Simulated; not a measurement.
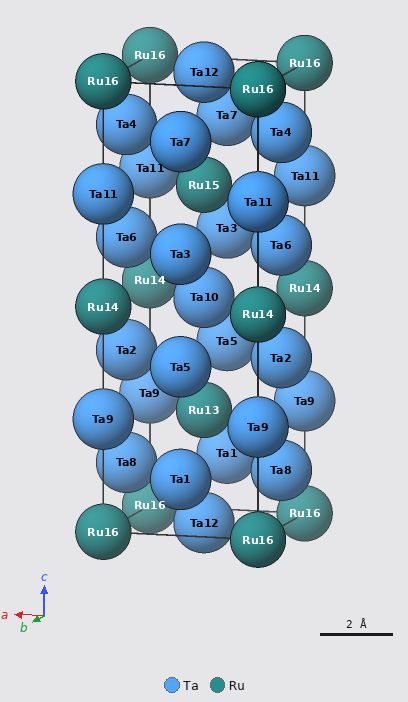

Figure 1. The structure as given in the input (spheres-only view of the cell of the calculation, seen at an oblique angle; atoms are numbered from 1 in the order of the input). An atom can appear more than once, as a periodic image.

# Single-point calculation, with input and output: Ta3Ru

Ta3Ru (Fm-3m, 16 atoms in the cell), computed with DFT PBEsol, scalar-relativistic, plane waves, PAW, no spin polarisation.

The structure derives from a Materials Project entry. It belongs to a series of runs on one base structure; here: the relaxed cell repeated 4 times. Figures and captions count atoms from 1; the log counts them from 0 in places.

Log:
```
Engine: dft, x86_64-unknown-linux-gnu
Pseudopotentials: kind: paw
Pseudopotential: Ta, paw, valence charge 13, recommended cutoff 420 eV (normal), Ta.paw
Pseudopotential: Ru, paw, valence charge 16, recommended cutoff 420 eV (normal), Ru.paw
Functional definition: PBEsol
  exchange = pbesol_x
  correlation = pbesol_c
Crystal: 16 atoms, lattice volume = 261.197 Å³
Basis set: ecut = 420 eV, 5107 PW (Γ), exchange–correlation on 64×64×180 points (8 copies of the dense FFT grid, shifted against one another)
Bands: 132, of which v1, the nominal top of the filled ones, is band 110 counted from 1 (109 counted from 0)
Symmetry: 64 space group operations
Space group: Fm-3m (ITA 225), of the structure as read, at distance tolerance 6.4e-5 Å
k-points: 63 of 400
Non-local potential: Ta, projectors of the file, l = 0: 3, l = 1: 2, l = 2: 2, l = 3: 1
Non-local potential: Ru, projectors of the file, l = 0: 3, l = 1: 2, l = 2: 2, l = 3: 1
PAW form: soft (Blöchl's): semilocal exchange-correlation on the pseudo side does not see the compensation charge
PAW frozen core: Ta, regenerated for the run's functional, and the local potential with it (the file was generated under x = pbe(κ = 0.804, μ = 0.2195149727645171), c = pbe(β = 0.06672455060314922))
PAW frozen core: Ru, regenerated for the run's functional, and the local potential with it (the file was generated under x = pbe(κ = 0.804, μ = 0.2195149727645171), c = pbe(β = 0.06672455060314922))
PAW one-centre angular grid: Ta, 590 points (default); XC on 64 Gauss nodes
PAW one-centre angular grid: Ru, 590 points (default); XC on 64 Gauss nodes
Initial density: superposition of atomic densities (neutral atoms: chi_scale 0, normalization atom), corrected by the library's trained network
Initial wavefunctions: pseudopotential atomic-orbital guess
Functional: x = pbesol(κ = 0.804, μ = 0.12345679012345678), c = pbesol(β = 0.046)
SCF iter   1: F=—  HF=-140947.575476 eV  |F-HF|=—  |Δ(HF+E_count)|=         —  Δρ=1.09e-2  dr2=5.13e-1  ethr=1.77e-3  ⟨swp⟩=5.3  Hψ=27598  notcnv=0
preconditioner: auto → Kerker (q_TF=auto, 2.651 Å⁻¹)  [metal: Δε(μ)=0.004 eV  Ē_g=4.553 eV  σ=0.150 eV  W_gap=0.02  n_scr=74 (ndim 8)  ℏωp=22.0 eV  f_vac=0.000  D(μ)=8.29/eV (n_scr^D=56)]
SCF iter   2: F=—  HF=-140947.528399 eV  |F-HF|=—  |Δ(HF+E_count)|=   4.71e-2  Δρ=4.69e-3  dr2=9.91e-2  ethr=2.33e-4  ⟨swp⟩=1.0  Hψ=9577  notcnv=0  defer=5
SCF iter   3: F=—  HF=-140947.516802 eV  |F-HF|=—  |Δ(HF+E_count)|=   1.16e-2  Δρ=5.81e-4  dr2=8.27e-4  ethr=4.51e-5  ⟨swp⟩=2.0  Hψ=10115  notcnv=0  defer=5
SCF iter   4: F=—  HF=-140947.516746 eV  |F-HF|=—  |Δ(HF+E_count)|=   5.61e-5  Δρ=7.19e-5  dr2=1.35e-5  ethr=3.76e-7  ⟨swp⟩=2.0  Hψ=14485  notcnv=0  defer=5
SCF iter   5: F=—  HF=-140947.517317 eV  |F-HF|=—  |Δ(HF+E_count)|=   5.71e-4  Δρ=2.89e-5  dr2=2.83e-6  ethr=6.14e-9  ⟨swp⟩=2.0  Hψ=14693  notcnv=0  defer=5
SCF iter   6: F=-140947.517317 eV  HF=-140947.517317 eV  |F-HF|=7.51e-9  |Δ(HF+E_count)|=   1.64e-7  Δρ=2.65e-6  dr2=1.53e-8  ethr=4.55e-11  ⟨swp⟩=12.5  Hψ=58365  notcnv=0
SCF 1 converged in 6 iterations: F = -140947.517317 eV  dr2 = 1.53e-8
  greatest PAW one-centre occupation: 1.000 electrons in one spin orbital (limit 2), on the Ta atom at site 11 (counted from 0), in its partial waves of l = 0
```

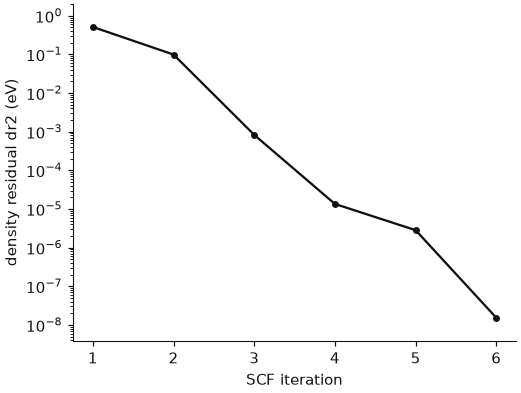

Figure 2. Convergence of the self-consistent field: density residual dr2 against the SCF iteration. The residual falls at every step.

```
SCF converged after 6 iterations
Free energy (F): -140947.517317 eV
Harris-Foulkes:  -140947.517317 eV  (|F-HF|=7.51e-9)
Internal energy: -140947.419644 eV  (E = F + TS)
E sigma→0 (E₀):  -140947.468480 eV
Entropy (-TS):   -0.097673 eV (-6.105 meV/atom)
Fermi energy:    20.431604 eV
--- Per-component energies (eV) ---
  E_band       = -1405.230308
  E_kinetic    = 6462.351826
  E_local      = -11935.267290  (includes V_loc(G=0)·N_el)
  E_nonlocal   = 1592.218117
  E_hartree    = 4079.462679
  E_xc         = -3368.079969
  E_vxc        = -3408.752683  (∫ρ·V_xc dr)
  E_paw        = -112870.721826  (= ΣΔE_a)
  E_vpaw       = -2274.696707  (= ΣTr[D̂ρ^β])
  E_aug_tail   = 0.001024  (compensation charges beyond the density's cutoff)
  E_ewald      = -24910.961146
  E_core_change = 3.576942  (= ΣΔE_core)
  E_smearing   = -0.097673  (= −TS)
  E_closure    = 0.000000  (closes the sum)
  Σ components = -140947.517317   (vs F -140947.517317, Δ=0.00e0)
--- Forces (eV/Å), atoms counted from 1 ---
  atom   1  Ta    -0.00000000     0.00000000    -0.00000000
  atom   2  Ta    -0.00000000     0.00000000     0.00000000
  atom   3  Ta    -0.00000000    -0.00000000    -0.00000000
  atom   4  Ta     0.00000000     0.00000000     0.00000000
  atom   5  Ta    -0.00000000    -0.00000000    -0.00000000
  atom   6  Ta    -0.00000000    -0.00000000    -0.00000000
  atom   7  Ta     0.00000000     0.00000000     0.00000000
  atom   8  Ta    -0.00000000    -0.00000000    -0.00000000
  atom   9  Ta     0.00000000    -0.00000000     0.00000000
  atom  10  Ta     0.00000000    -0.00000000     0.00000000
  atom  11  Ta     0.00000000     0.00000000    -0.00000000
  atom  12  Ta     0.00000000     0.00000000    -0.00000000
  atom  13  Ru    -0.00000000    -0.00000000     0.00000000
  atom  14  Ru     0.00000000     0.00000000     0.00000000
  atom  15  Ru     0.00000000    -0.00000000     0.00000000
  atom  16  Ru     0.00000000    -0.00000000     0.00000000
  max |Σ_I F_I| component: 5.55e-17 eV/Å
--- Stress (GPa, compression-positive) ---
        0.100509       0.000000       0.000000
        0.000000       0.100509      -0.000000
        0.000000       0.000000       0.090604
  P = ⅓ Tr σ = 0.0972 GPa (0.972 kbar)
--- Band table (eV; the first three rows and the last of 63) ---
  k-point 0: bands = ["-52.2704", "-52.2700", "-52.2700", "-52.2696", "-46.9700", "-46.9566", "-46.9566", "-46.9428", "-46.9301", "-46.9239", "-46.9239", "-46.9177", "-46.2897", "-46.2804", "-46.2804", "-46.2715", "-22.2924", "-22.2924", "-22.2898", "-22.2898", "-22.2898", "-22.2898", "-22.2880", "-22.2872", "-22.2872", "-22.2852", "-22.2852", "-22.2830", "-13.9357", "-13.9357", "-13.8421", "-13.8421", "-13.8421", "-13.8421", "-13.6914", "-13.6411", "-13.6411", "-13.6346", "-13.6346", "-13.6341", "-13.6050", "-13.6050", "-13.6048", "-13.4863", "-13.4863", "-13.4295", "-13.4295", "-13.4295", "-13.4295", "-13.3684", "-13.3684", "-13.3347", "-12.9530", "-12.8442", "-12.8442", "-12.7129", "-12.7126", "-12.7126", "-12.6673", "-12.6673", "-12.6673", "-12.6673", "-12.6215", "-12.6215", "12.1662", "13.5386", "13.5386", "15.1377", "15.2908", "15.5071", "15.5074", "16.2063", "16.2168", "16.2168", "16.3598", "16.3598", "16.3780", "16.3780", "16.5096", "16.7538", "16.7538", "17.4124", "17.4124", "17.4124", "17.4124", "17.4174", "17.4174", "17.6855", "17.6855", "17.6861", "17.7097", "18.5772", "18.5775", "18.5775", "18.9014", "19.5715", "19.5715", "19.5715", "19.5715", "20.2152", "20.2152", "20.2719", "20.2719", "20.2722", "20.3515", "20.3515", "20.6824", "20.6824", "20.6902", "20.6902", "20.6902", "20.6902", "20.8494", "21.2513", "21.2513", "21.3244", "21.4485", "21.4486", "21.7601", "21.7601", "22.0605", "22.0605", "23.1953", "23.1953", "23.1953", "23.1953", "23.2996", "23.5488", "23.9548", "23.9548", "24.0576", "24.0576"]
  k-point 1: bands = ["-52.2704", "-52.2702", "-52.2699", "-52.2697", "-46.9690", "-46.9618", "-46.9514", "-46.9438", "-46.9297", "-46.9263", "-46.9215", "-46.9181", "-46.2890", "-46.2839", "-46.2770", "-46.2722", "-22.2922", "-22.2922", "-22.2908", "-22.2908", "-22.2888", "-22.2888", "-22.2877", "-22.2874", "-22.2874", "-22.2862", "-22.2842", "-22.2831", "-13.9295", "-13.9295", "-13.8819", "-13.8819", "-13.7937", "-13.7937", "-13.6870", "-13.6811", "-13.6811", "-13.6584", "-13.6258", "-13.6230", "-13.6072", "-13.5609", "-13.5609", "-13.5433", "-13.4655", "-13.4655", "-13.4288", "-13.4021", "-13.4021", "-13.3721", "-13.3721", "-13.3464", "-12.9456", "-12.8887", "-12.7964", "-12.7235", "-12.7092", "-12.7092", "-12.6847", "-12.6847", "-12.6497", "-12.6497", "-12.6250", "-12.6250", "12.2582", "12.9644", "14.2152", "15.2273", "15.3441", "15.5525", "15.5787", "15.7475", "15.8876", "15.9110", "16.0791", "16.0800", "16.5964", "16.7925", "16.7942", "16.8834", "17.3036", "17.3984", "17.3984", "17.4128", "17.4128", "17.4570", "17.4570", "17.4699", "17.5920", "17.6337", "17.6337", "18.3872", "18.6933", "18.6933", "19.1698", "19.2911", "19.2911", "19.7808", "19.7808", "20.1289", "20.1289", "20.2177", "20.2526", "20.2538", "20.2803", "20.2803", "20.4353", "20.4353", "20.5024", "20.7990", "21.0371", "21.0859", "21.0859", "21.3915", "21.4064", "21.4219", "21.4219", "21.5036", "21.7011", "21.7223", "21.9241", "21.9241", "22.4816", "22.4816", "23.3367", "23.5588", "23.6564", "23.7916", "24.0044", "24.0044", "24.3254", "24.3833"]
  k-point 2: bands = ["-52.2703", "-52.2703", "-52.2698", "-52.2698", "-46.9661", "-46.9661", "-46.9469", "-46.9469", "-46.9283", "-46.9283", "-46.9195", "-46.9195", "-46.2869", "-46.2869", "-46.2741", "-46.2741", "-22.2916", "-22.2916", "-22.2916", "-22.2916", "-22.2879", "-22.2879", "-22.2879", "-22.2879", "-22.2871", "-22.2871", "-22.2835", "-22.2835", "-13.9114", "-13.9114", "-13.9114", "-13.9114", "-13.7390", "-13.7390", "-13.7390", "-13.7390", "-13.6750", "-13.6750", "-13.6143", "-13.6143", "-13.5912", "-13.5912", "-13.5099", "-13.5099", "-13.5099", "-13.5099", "-13.3832", "-13.3832", "-13.3832", "-13.3832", "-13.3795", "-13.3795", "-12.9237", "-12.9237", "-12.7534", "-12.7534", "-12.6994", "-12.6994", "-12.6994", "-12.6994", "-12.6349", "-12.6349", "-12.6349", "-12.6349", "12.5293", "12.5293", "14.9348", "14.9348", "15.4870", "15.4870", "15.6880", "15.6880", "15.6960", "15.6960", "15.7816", "15.7816", "16.9151", "16.9151", "17.0313", "17.0313", "17.3135", "17.3135", "17.4031", "17.4031", "17.4031", "17.4031", "17.5364", "17.5364", "17.5364", "17.5364", "17.9073", "17.9073", "18.9679", "18.9679", "18.9679", "18.9679", "19.6849", "19.6849", "19.9604", "19.9604", "19.9604", "19.9604", "20.2276", "20.2276", "20.3196", "20.3196", "20.3196", "20.3196", "20.6679", "20.6679", "21.2741", "21.2741", "21.5139", "21.5139", "21.5139", "21.5139", "21.5516", "21.5516", "21.6201", "21.6201", "21.9046", "21.9046", "21.9046", "21.9046", "23.4521", "23.4521", "23.6270", "23.6270", "24.6862", "24.6862", "24.7030", "24.7030"]
  k-point 62: bands = ["-52.2696", "-52.2696", "-52.2696", "-52.2696", "-46.9409", "-46.9409", "-46.9409", "-46.9409", "-46.9320", "-46.9320", "-46.9320", "-46.9320", "-46.2897", "-46.2897", "-46.2897", "-46.2897", "-22.2929", "-22.2929", "-22.2929", "-22.2929", "-22.2909", "-22.2909", "-22.2909", "-22.2909", "-22.2837", "-22.2837", "-22.2837", "-22.2837", "-13.9537", "-13.9537", "-13.9537", "-13.9537", "-13.8727", "-13.8727", "-13.8727", "-13.8727", "-13.6716", "-13.6716", "-13.6716", "-13.6716", "-13.4926", "-13.4926", "-13.4926", "-13.4926", "-13.3636", "-13.3636", "-13.3636", "-13.3636", "-13.3401", "-13.3401", "-13.3401", "-13.3401", "-12.8632", "-12.8632", "-12.8632", "-12.8632", "-12.6501", "-12.6501", "-12.6501", "-12.6501", "-12.6250", "-12.6250", "-12.6250", "-12.6250", "15.3093", "15.3093", "15.3093", "15.3093", "15.4716", "15.4716", "15.4716", "15.4716", "16.1420", "16.1420", "16.1420", "16.1420", "16.4694", "16.4694", "16.4694", "16.4694", "17.5595", "17.5595", "17.5595", "17.5595", "17.6564", "17.6564", "17.6564", "17.6564", "17.7763", "17.7763", "17.7763", "17.7763", "18.8563", "18.8563", "18.8563", "18.8563", "19.6187", "19.6187", "19.6187", "19.6187", "19.8146", "19.8146", "19.8146", "19.8146", "20.4695", "20.4695", "20.4695", "20.4695", "20.8882", "20.8882", "20.8882", "20.8882", "21.0144", "21.0144", "21.0144", "21.0144", "21.0650", "21.0650", "21.0650", "21.0650", "22.3039", "22.3039", "22.3039", "22.3039", "22.3090", "22.3090", "22.3090", "22.3090", "24.0376", "24.0376", "24.0376", "24.0376"]
```

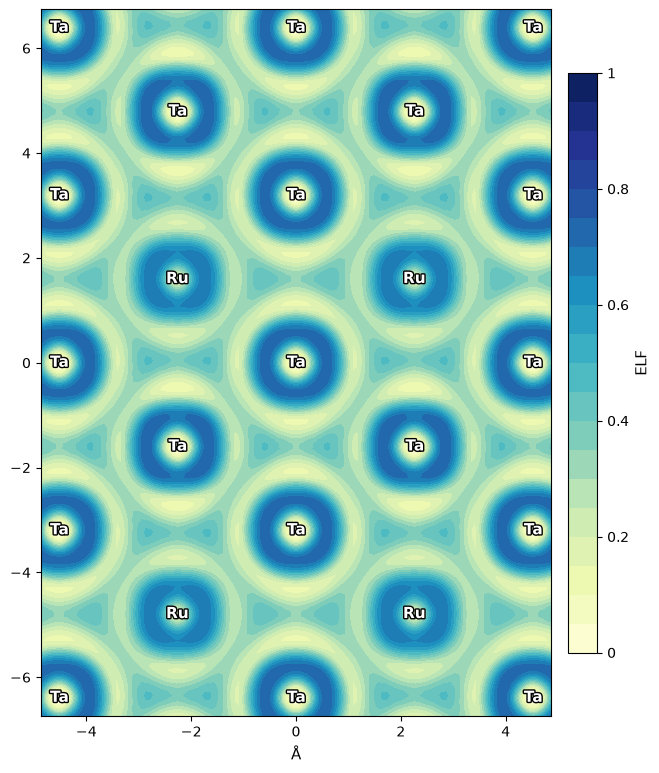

Figure 3. Electron localisation function on the (100) plane of the calculation cell. Ta–Ta (2.77 Å): the ELF is about 0.30 at the midpoint; no localised pair between them. Ta–Ru (2.77 Å): the ELF is about 0.30 at the midpoint (no shared electron pair). The strong features right at Ta and Ru lie inside the PAW spheres (semicore, d or f shells) and say nothing about bonding. Core electrons are frozen (PAW), so the fields are smoothed inside the atomic spheres.

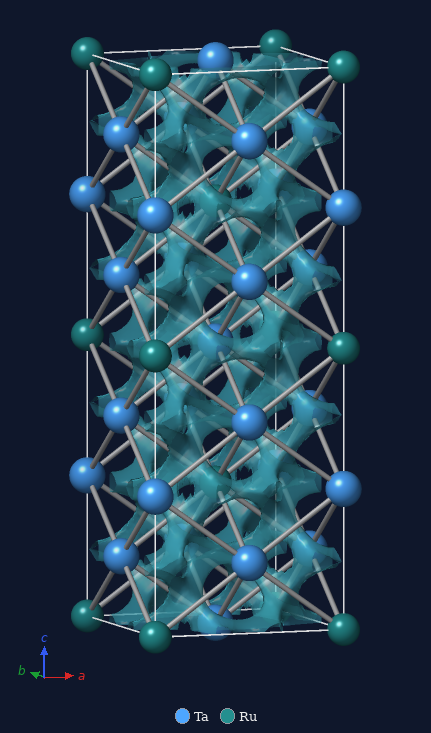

Figure 4. Isosurface of the electron localisation function at 0.4 (cyan), seen slightly off an axis. Only the valence region is drawn (cores and ρ < 0.01 e/Å³ removed). Sticks mark near contacts. The outline is the calculation cell. Along the contacts the grid gives the following. Ta–Ta (2.77 Å): the ELF is about 0.30 at the midpoint (no localised pair between them). Ta–Ru (2.77 Å): the ELF is about 0.30 at the midpoint (no localised pair between them).

This output came from the following input.

Input file:
```yaml
crystal:
  lattice:
    - [-3.1961400297, -3.1961400297, 0.0]
    - [3.1961400297, -3.1961400297, 0.0]
    - [0.0, 0.0, 12.784560119]
  atoms:
    - { symbol: Ta, position: [0.5, 0.0, 0.125] }
    - { symbol: Ta, position: [0.0, 0.5, 0.375] }
    - { symbol: Ta, position: [0.5, 0.0, 0.625] }
    - { symbol: Ta, position: [0.0, 0.5, 0.875] }
    - { symbol: Ta, position: [0.5, 0.0, 0.375] }
    - { symbol: Ta, position: [0.0, 0.5, 0.625] }
    - { symbol: Ta, position: [0.5, 0.0, 0.875] }
    - { symbol: Ta, position: [0.0, 0.5, 0.125] }
    - { symbol: Ta, position: [0.0, 0.0, 0.25] }
    - { symbol: Ta, position: [0.5, 0.5, 0.5] }
    - { symbol: Ta, position: [0.0, 0.0, 0.75] }
    - { symbol: Ta, position: [0.5, 0.5, 0.0] }
    - { symbol: Ru, position: [0.5, 0.5, 0.25] }
    - { symbol: Ru, position: [0.0, 0.0, 0.5] }
    - { symbol: Ru, position: [0.5, 0.5, 0.75] }
    - { symbol: Ru, position: [0.0, 0.0, 0.0] }
basis:
  ecutwfc: 420
kpoints:
  mp_grid: { grid: [10, 10, 4] }
hamiltonian:
  xc: pbesol
scf:
  occupations: { method: gaussian, width: 0.15 }
output:
  forces: true
  stress: true
  eigenvalues: true
  write_density: true
  write_potential: true
  elf: true
  volumetric_format: npy
```

Run as:
```bash
dft run input.yaml --threads 2 --pin off --max-ram 5120MiB --backend cpu --events-out ev --progress --plain --runs-dir out
```

Summary:

```json
{"quantity": "outcome", "value": "converged"}
{"quantity": "space group (tolerance 0.01 Å)", "value": "Fm-3m (225)"}
{"quantity": "electrons treated", "value": "220"}
{"quantity": "free energy", "value": "−140947.5173 eV"}
{"quantity": "Fermi energy", "value": "20.432 eV"}
{"quantity": "gap on the k-point mesh", "value": "none (metallic)"}
{"quantity": "pressure", "value": "0.10 GPa"}
{"quantity": "largest force (length of the vector)", "value": "under 0.001 eV/Å"}
{"quantity": "hardware", "value": "2 threads of AMD EPYC (Zen 3), 32 GiB of memory available, shared host"}
{"quantity": "wall time", "value": "74 s (CPU time 2.5 min)"}
{"quantity": "peak memory", "value": "1.7 GiB"}
```

Notes:

Spin–orbit coupling is left out, which matters for Ta.
